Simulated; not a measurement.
# VPt₃: which moments are parallel?

VPt₃ in the tetragonal space group I4/mmm. Collinear spins, PBEsol. Arrows show the moments; their direction in space is only a way to draw them. Other atoms are drawn small. Thin lines mark a cell that repeats in the calculation.

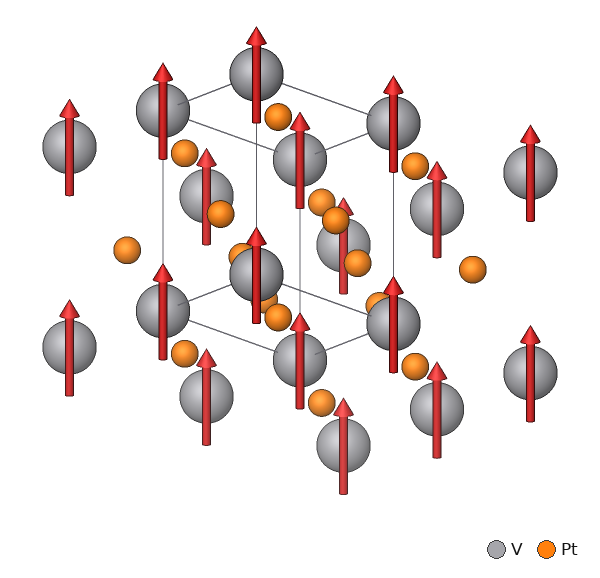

The V atoms carry 0.42 μB each, as the program attributes them to the atoms. The cell that ran holds one such atom, so the moments of all V atoms are parallel by construction. One run doesn't tell whether another order has a lower energy.

Cost of the run (SCF, PBEsol, spin-polarised, VPt3, 4 atoms, k-mesh 12×12×12, cutoff 420 eV): 35 s of wall time on 2 threads of Arm Neoverse V2, shared host.
